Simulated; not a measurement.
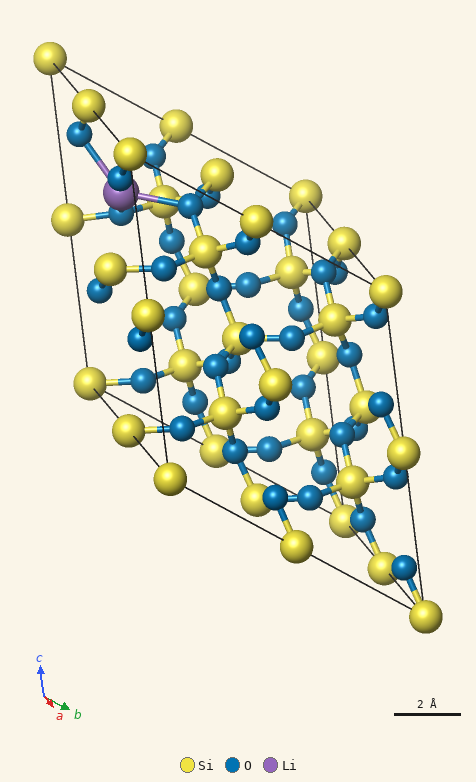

**Figure 1.** The structure as given in the input (ball-and-stick view of the cell of the calculation, seen slightly off an axis). Near neighbours in the crystal (not all of them lie inside the picture): Si has 4 O at 1.62 to 1.67 Å; O has 2 Si at 1.62 to 1.64 Å; O has 1 Li at 2.18 to 2.19 Å and 2 Si at 1.67 Å; Li has 4 O at 2.18 to 2.19 Å.

# Single-point calculation of LiSi$_{16}$O$_{32}$ (charge +1) (part 1 of 2)

LiSi$_{16}$O$_{32}$ (defect cell, 49 atoms in the cell, total charge +1), computed with DFT PBE, scalar-relativistic, plane waves, PAW, spin-polarised.

The structure derives from an entry of the Crystallography Open Database.

**Input file**
```yaml
crystal:
  lattice:
    - [9.4962, 0.0, 0.0]
    - [0.0, 9.4962, 0.0]
    - [-4.7481, -4.7481, 7.488]
  atoms:
    - { symbol: Si, position: [0.0081136755, 0.0017432307, 0.0015626073] }
    - { symbol: Si, position: [-0.0028290425, -0.0039742135, 0.4994336867] }
    - { symbol: Si, position: [0.5035091652, 0.0042554739, 0.4998745038] }
    - { symbol: Si, position: [0.5047426983, -0.0030798998, 0.0002102454] }
    - { symbol: Si, position: [0.0007090283, 0.4933481158, 0.4977519491] }
    - { symbol: Si, position: [-0.0050733759, 0.4997948808, 0.0010051272] }
    - { symbol: Si, position: [0.4961453762, 0.5024862816, -0.0008796613] }
    - { symbol: Si, position: [0.4994591742, 0.5065461209, 0.4985112544] }
    - { symbol: Si, position: [0.1261525571, 0.375068432, 0.2497735775] }
    - { symbol: Si, position: [0.1222840406, 0.3721533244, 0.7518861752] }
    - { symbol: Si, position: [0.6196107165, 0.3780243884, 0.7463712056] }
    - { symbol: Si, position: [0.6263700992, 0.3755195342, 0.2506852321] }
    - { symbol: Si, position: [0.1287459743, 0.8698203259, 0.7469621513] }
    - { symbol: Si, position: [0.1249939252, 0.8742315768, 0.2487089602] }
    - { symbol: Si, position: [0.6250601691, 0.8745559019, 0.2496793402] }
    - { symbol: Si, position: [0.6317854867, 0.8817434802, 0.7535076616] }
    - { symbol: O, position: [0.3111590758, 0.5050622973, 0.3732320676] }
    - { symbol: O, position: [0.3069877325, 0.5052128724, 0.8799116091] }
    - { symbol: O, position: [0.8066420093, 0.5059416928, 0.8845055571] }
    - { symbol: O, position: [0.8148004594, 0.4991369085, 0.3744380505] }
    - { symbol: O, position: [0.3184700211, 0.9966213912, 0.8577683791] }
    - { symbol: O, position: [0.3131344605, 1.0021238502, 0.3778147317] }
    - { symbol: O, position: [0.8128430212, 1.0042356557, 0.3767457994] }
    - { symbol: O, position: [0.821199879, 1.001016206, 0.8716980431] }
    - { symbol: O, position: [0.1323868893, 0.1897895689, 0.1266910169] }
    - { symbol: O, position: [0.1385261043, 0.1825631339, 0.6412241152], spin: 0.2 }
    - { symbol: O, position: [0.6249785993, 0.1935687727, 0.6181449445] }
    - { symbol: O, position: [0.625662979, 0.1869486603, 0.123518886] }
    - { symbol: O, position: [0.1295528479, 0.6804440663, 0.6282863251] }
    - { symbol: O, position: [0.1240760378, 0.6857061022, 0.1240536924] }
    - { symbol: O, position: [0.6276079896, 0.6865856222, 0.1228234211] }
    - { symbol: O, position: [0.6221846332, 0.6948907483, 0.6156601442] }
    - { symbol: O, position: [0.0648131, 0.3695668574, 0.3737474373] }
    - { symbol: O, position: [0.0507691837, 0.3707861912, 0.8697163606] }
    - { symbol: O, position: [0.5402781015, 0.3611353693, 0.8564804431], spin: 0.2 }
    - { symbol: O, position: [0.5634292322, 0.3779862668, 0.3765370496] }
    - { symbol: O, position: [0.0794301635, 0.8791912511, 0.884511618] }
    - { symbol: O, position: [0.0645759407, 0.8752039667, 0.3767400774] }
    - { symbol: O, position: [0.564353806, 0.8723355882, 0.3769273318] }
    - { symbol: O, position: [0.5748039774, 0.8755069933, 0.8808432714] }
    - { symbol: O, position: [-0.0039749541, 0.4357133934, 0.1253454649] }
    - { symbol: O, position: [-0.0054377477, 0.4217368165, 0.6143930147] }
    - { symbol: O, position: [0.5006006246, 0.449866476, 0.6288060372] }
    - { symbol: O, position: [0.4980884205, 0.4337076992, 0.120847589] }
    - { symbol: O, position: [-0.0045400877, 0.9269885589, 0.6197196834] }
    - { symbol: O, position: [0.0016498778, 0.9379883771, 0.1237640519] }
    - { symbol: O, position: [0.4952627236, 0.934842239, 0.1221029304] }
    - { symbol: O, position: [0.5050778328, 0.9611152193, 0.6432422728], spin: 0.2 }
    - { symbol: Li, position: [0.3761662677, 0.1252329523, 0.7501051454], spin: 0.2 }
magnetization:
  spin_polarized: true
total_charge: 1
basis:
  ecutwfc: 420
  fft_grid_basis: typed
kpoints:
  mp_grid: { grid: [2, 2, 2] }
hamiltonian:
  xc: pbe
  pseudopotentials: { kind: paw }
scf:
  occupations: { method: gaussian, width: 0.05 }
output:
  forces: true
  stress: false
  eigenvalues: true
  bader: true
  write_density: true
  volumetric_format: npy
  populations: true
```

Launched with:
```bash
dft run input.yaml --threads 4 --pin off --max-ram 10240MiB --backend cpu --events-out ev --progress --plain --runs-dir out
```

**The program's output**
```
Engine: dft, x86_64-unknown-linux-gnu
Pseudopotentials: kind: paw
Pseudopotential: Si, paw, valence charge 4, recommended cutoff 420 eV (normal), Si.paw
Pseudopotential: O, paw, valence charge 6, recommended cutoff 420 eV (normal), O.paw
Pseudopotential: Li, paw, valence charge 3, recommended cutoff 420 eV (normal), Li.paw
Functional definition: PBE
  parameter kappa = 0.804
  parameter beta = 0.06672455060314922
  exchange = pbe_x(kappa = kappa, mu = beta*pi^2/3)
  correlation = pbe_c(beta = beta)
Crystal: 49 atoms, lattice volume = 675.251 Å³
Basis set: ecut = 420 eV, 13185 PW (Γ), exchange–correlation on 128×128×144 points (8 copies of the dense FFT grid, shifted against one another)
Bands: 179, of which v1, the nominal top of the filled ones, is band 129 counted from 1 (128 counted from 0)
Symmetry: 1 space group operations
Space group: P1 (ITA 1), of the structure as read, at distance tolerance 8.8e-5 Å
Magnetic group: BNS 1.1 (UNI 1), of the structure as read, at distance tolerance 8.8e-5 Å
k-points: 8
Non-local potential: Si, projectors of the file, l = 0: 2, l = 1: 2, l = 2: 2
Non-local potential: O, projectors of the file, l = 0: 2, l = 1: 2, l = 2: 1
Non-local potential: Li, projectors of the file, l = 0: 3, l = 1: 2, l = 2: 1
PAW form: soft (Blöchl's): semilocal exchange-correlation on the pseudo side does not see the compensation charge
PAW one-centre angular grid: Si, 110 points (default); XC on 64 Gauss nodes
PAW one-centre angular grid: O, 110 points (default); XC on 64 Gauss nodes
PAW one-centre angular grid: Li, 110 points (default); XC on 64 Gauss nodes
Initial density: superposition of atomic densities (chi_scale 0.1, normalization cell, long waves kept (reshape's long-wave potential 0.18 eV rms))
Starting moments: Σ|m| = 0.8 μB on 4 of 49 sites
Initial wavefunctions: pseudopotential atomic-orbital guess
Functional: x = pbe(κ = 0.804, μ = 0.2195149727645171), c = pbe(β = 0.06672455060314922)
SCF iter   1: F=—  HF=-28624.949941 eV  |F-HF|=—  |Δ(HF+E_count)|=         —  Δρ=6.48e-2 (↑6.26e-2 ↓6.48e-2)  dr2=1.00e2  dr2_m=1.65e-1  M=0.000 μB ∫|m|=0.113 μB  β_m=0.30  ethr=3.10e-3  ⟨swp⟩=6.0  Hψ=12732  notcnv=0  defer=187
preconditioner: auto → Resta (q_TF=auto, 2.324 Å⁻¹)  ε∞=2.7  [insulator: Δε(μ)=7.110 eV  Ē_g=17.781 eV  σ=0.050 eV  W_gap=1.00  n_scr=144 (ndim 8)  ℏωp=22.9 eV  f_vac=0.088  D(μ)=0.00/eV (n_scr^D=0)  ε∞_Penn≈2.7]
spin=Collinear: Resta preconditioning applied to the charge; magnetization (m = ρ↑ − ρ↓) channel mixes plain (no charge-response kernel on spin).
SCF iter   2: F=—  HF=-28600.272729 eV  |F-HF|=—  |Δ(HF+E_count)|=    2.47e1  Δρ=2.89e-2 (↑2.75e-2 ↓2.89e-2)  dr2=2.02e1  dr2_m=8.41e-2  M=0.000 μB ∫|m|=0.093 μB  β_m=0.30  ethr=3.10e-3  ⟨swp⟩=3.0  Hψ=5566  notcnv=0  defer=678
SCF iter   3: F=—  HF=-28595.912687 eV  |F-HF|=—  |Δ(HF+E_count)|=    4.36e0  Δρ=1.55e-2 (↑1.55e-2 ↓1.54e-2)  dr2=2.86e0  dr2_m=4.36e-2  M=0.000 μB ∫|m|=0.080 μB  β_m=0.30  ethr=3.10e-3  ⟨swp⟩=2.8  Hψ=4324  notcnv=0  defer=678
SCF iter   4: F=—  HF=-28595.868325 eV  |F-HF|=—  |Δ(HF+E_count)|=   4.44e-2  Δρ=2.49e-3 (↑2.33e-3 ↓2.49e-3)  dr2=6.45e-2  dr2_m=2.27e-2  M=0.000 μB ∫|m|=0.058 μB  β_m=0.30  ethr=1.11e-3  ⟨swp⟩=3.1  Hψ=4922  notcnv=0  defer=712
SCF iter   5: F=—  HF=-28595.904825 eV  |F-HF|=—  |Δ(HF+E_count)|=   3.65e-2  Δρ=1.86e-3 (↑1.86e-3 ↓1.85e-3)  dr2=2.74e-2  dr2_m=1.21e-2  M=0.000 μB ∫|m|=0.046 μB  β_m=0.30  ethr=2.50e-5  ⟨swp⟩=2.4  Hψ=4022  notcnv=0  defer=712
SCF iter   6: F=—  HF=-28595.942457 eV  |F-HF|=—  |Δ(HF+E_count)|=   3.76e-2  Δρ=1.05e-3 (↑1.04e-3 ↓1.05e-3)  dr2=1.20e-3  dr2_m=6.43e-3  M=0.000 μB ∫|m|=0.036 μB  β_m=0.30  ethr=1.06e-5  ⟨swp⟩=2.0  Hψ=4040  notcnv=0  defer=712
SCF iter   7: F=—  HF=-28595.944490 eV  |F-HF|=—  |Δ(HF+E_count)|=   2.03e-3  Δρ=7.64e-4 (↑7.61e-4 ↓7.64e-4)  dr2=4.14e-4  dr2_m=3.47e-3  M=0.000 μB ∫|m|=0.028 μB  β_m=0.30  ethr=4.64e-7  ⟨swp⟩=2.0  Hψ=3758  notcnv=0  defer=712
Mixer restart at iter 7: flushing history
spin-set hold released at iteration 7 (site moments contracting): the magnetisation degrees of freedom join the quasi-Newton model from the next iteration; the mixer history was flushed
SCF iter   8: F=—  HF=-28595.945364 eV  |F-HF|=—  |Δ(HF+E_count)|=   8.74e-4  Δρ=5.62e-4 (↑5.61e-4 ↓5.62e-4)  dr2=2.17e-4  dr2_m=1.89e-3  M=0.000 μB ∫|m|=0.022 μB  β_m=0.65  ethr=1.61e-7  ⟨swp⟩=2.1  Hψ=3713  notcnv=0  defer=712
SCF iter   9: F=—  HF=-28595.946525 eV  |F-HF|=—  |Δ(HF+E_count)|=   1.16e-3  Δρ=4.57e-5 (↑4.35e-5 ↓4.57e-5)  dr2=9.66e-6  dr2_m=1.02e-5  M=0.000 μB ∫|m|=0.003 μB  β_m=0.81  ethr=8.41e-8  ⟨swp⟩=2.1  Hψ=4217  notcnv=0  defer=712
SCF iter  10: F=—  HF=-28595.947133 eV  |F-HF|=—  |Δ(HF+E_count)|=   6.08e-4  Δρ=2.35e-5 (↑2.35e-5 ↓2.12e-5)  dr2=7.35e-6  dr2_m=8.37e-7  M=0.000 μB ∫|m|=0.001 μB  β_m=0.76  ethr=3.74e-9  ⟨swp⟩=2.0  Hψ=4928  notcnv=0  defer=712
SCF iter  11: F=—  HF=-28595.947133 eV  |F-HF|=—  |Δ(HF+E_count)|=   9.47e-8  Δρ=5.92e-6 (↑5.42e-6 ↓5.92e-6)  dr2=5.10e-7  dr2_m=6.44e-8  M=0.000 μB ∫|m|=0.000 μB  β_m=0.75  ethr=2.85e-9  ⟨swp⟩=2.1  Hψ=4191  notcnv=0  defer=712
SCF iter  12: F=—  HF=-28595.947134 eV  |F-HF|=—  |Δ(HF+E_count)|=   1.97e-7  Δρ=1.12e-6 (↑1.12e-6 ↓1.07e-6)  dr2=3.44e-8  dr2_m=4.38e-10  M=0.000 μB ∫|m|=0.000 μB  β_m=0.77  ethr=3.88e-11  ⟨swp⟩=15.4  Hψ=18467  notcnv=0
SCF iter  13: F=-28595.947134 eV  HF=-28595.947134 eV  |F-HF|=6.69e-10  |Δ(HF+E_count)|=   2.07e-8  Δρ=6.72e-7 (↑6.72e-7 ↓6.17e-7)  dr2=9.19e-9  dr2_m=2.13e-10  M=0.000 μB ∫|m|=0.000 μB  ethr=1.33e-11  ⟨swp⟩=3.0  Hψ=6657  notcnv=0
SCF 1 converged in 13 iterations: F = -28595.947134 eV  dr2 = 9.19e-9
  greatest PAW one-centre occupation: 1.000 electrons in one spin orbital (limit 2), on the Li atom at site 48 (counted from 0), in its partial waves of l = 0
```

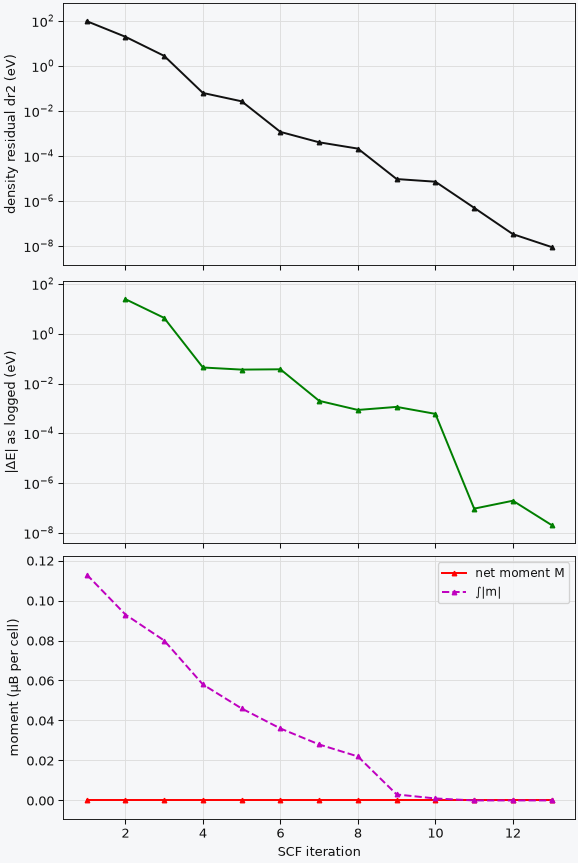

**Figure 2.** Convergence of the self-consistent field: density residual dr2, size of the energy change and magnetic moment against the SCF iteration. The residual falls at every step. The net moment stays at 0.0 μB per cell, and ∫|m| falls to zero.

```
WARN: the starting moments were not kept: the SCF closed with an absolute magnetisation of 1.4e-5 μB, where they sum to 0.8 μB in size (4 sites). That is at most 0.1 of that sum. Measured as dr2_m measures the in/out step, that magnetisation stands 3.0e-11 eV from none, at or under the dr2_threshold of 1.0e-7 eV: it is no larger than a step whose dr2_m would equal this threshold. The system may hold no moment; this SCF shows only that its start led to no more than that. To try another start: raise the starting moments (crystal.atoms[].spin, magnetization.per_species, magnetization.initial_magnetization, or on a non-collinear deck that types none of these the spinor_matrix: blocks that start its atoms; where the total moment is fixed, keep their sum and leave initial_magnetization as it is; typed ones take the place of any that the run laid by itself, positive ones on a crystal's lanthanoids without a Hubbard term where scf.initial_density.shell_occupations: [] is typed) or, if the notice of its spin-set hold's release reads "site moments contracting" or "site moments show no strong build", lengthen the hold (scf.mixing.spin_hold: { on: { confirm: 4 } }). Each may lead to a state that holds a moment. A second SCF, from the converged charge density, with the starting moments and any scf.initial_density.shell_occupations laid on it anew, would have followed, and was not run: the deck does not ask for one (magnetization.retry_lost_moments is false, the default). To let it run, set magnetization.retry_lost_moments: true and run the deck again, where that key's refused combinations let it; where memory then withholds it, that run's warning says so.
SCF converged after 13 iterations
Magnetization: 0.0000 μB (129.0000 up, 129.0000 down)
Absolute magnetization: 0.0000 μB (∫|ρ↑−ρ↓|, with the PAW one-centre terms)
Spin contamination: 0.0000 ħ² per cell (⟨S²⟩ above its minimum at these occupations)
Per-site moments (μB) at R_I (Å): [(5.076400407919791e-9, 0.6703871185514869), (3.540688487737873e-8, 0.6707644315833232), (4.063630394275873e-8, 0.6707785548323629), (7.899681296052579e-9, 0.6708913373781957), (5.080188109405155e-9, 0.6702908297868542), (8.137700451940133e-9, 0.6703096497167362), (4.0955909051720964e-8, 0.6705694741974615), (8.667607280874094e-9, 0.6703905360370839), (5.613522227194208e-9, 0.6707475858466823), (4.957039214025963e-8, 0.6697615823052648), (5.0339101850625526e-8, 0.6698609505763077), (7.521378809202674e-9, 0.6710377521435309), (1.0186002801217891e-8, 0.6698043885987366), (1.243483626734752e-8, 0.671037707668829), (-1.59359918384616e-10, 0.6768049069177065), (4.3998057361895895e-8, 0.6698421559940062), (-5.569215151511176e-8, 0.6703905360370839), (2.3048185604099605e-8, 0.6728557166017829), (5.662307898348379e-8, 0.6698609505763077), (-1.6802787077067402e-8, 0.6710872876661625), (4.530705544404315e-8, 0.6871716634086754), (1.1810235980847597e-9, 0.6723719036829182), (1.808294685307935e-7, 0.6707644315833232), (5.0106033662669344e-8, 0.6703987282192184), (-4.389771972861985e-8, 0.6703871185514869), (-1.777551080884075e-6, 0.6870443400640118), (2.4738402793126423e-8, 0.6731309160298725), (-2.4424141219087685e-8, 0.6721875269412724), (3.797359843861866e-9, 0.6703350014352176), (-1.099766676046652e-8, 0.6711854750854327), (1.8708870818140956e-7, 0.6705694741974615), (4.947005199295476e-8, 0.6698421559940062), (-5.851367502212545e-8, 0.6702908297868542), (6.603365352143447e-8, 0.6702685869361835), (-1.808340928509628e-6, 0.6871749797967038), (-1.7096853897997582e-9, 0.6710377521435309), (2.0595511194441506e-8, 0.6698043885987366), (2.427083212140801e-8, 0.6725050624860698), (1.8132135487842026e-7, 0.6707785548323629), (2.6554050876736282e-8, 0.6728388884418705), (-5.609931828755443e-8, 0.6703096497167362), (5.4951758724882574e-8, 0.6697615823052648), (5.8971525183550946e-8, 0.6703309726214173), (2.3795115804501993e-8, 0.6727055313103925), (-1.3851849981750826e-8, 0.6729089718680241), (-1.4716117283165887e-8, 0.671037707668829), (1.1404958202140505e-7, 0.6708913373781957), (-1.782382747706272e-6, 0.6871749592555622), (1.5537467027093854e-7, 0.8984011125603202)]
Free energy (F): -28595.947134 eV
Harris-Foulkes:  -28595.947134 eV  (|F-HF|=6.69e-10)
Internal energy: -28595.947134 eV  (E = F + TS)
E sigma→0 (E₀):  -28595.947134 eV
Fermi energy:    4.297207 eV
--- Per-component energies (eV) ---
  E_band       = -1409.238909
  E_kinetic    = 6428.571878
  E_local      = -17333.025221  (includes V_loc(G=0)·N_el)
  E_nonlocal   = 1881.908200
  E_hartree    = 6318.548322
  E_xc         = -3268.446470
  E_vxc        = -3793.567334  (∫ρ·V_xc dr)
  E_paw        = -13313.700438  (= ΣΔE_a)
  E_vpaw       = -1230.306262  (= ΣTr[D̂ρ^β])
  E_aug_tail   = 0.082236  (compensation charges beyond the density's cutoff)
  E_ewald      = -9309.885642
  E_smearing   = -0.000000  (= −TS)
  E_closure    = -0.000000  (closes the sum)
  E_deformation_potential = 10.899349  (in the stress; not in F)
  Σ components = -28595.947134   (vs F -28595.947134, Δ=0.00e0)
```

The run behind this (49 atoms in its input) took 4.5 min on 4 threads of Intel Xeon Platinum 8259CL (Skylake/Cascade Lake), with a peak memory of 3.4 GiB. The host was shared with other jobs. The program was a development build.
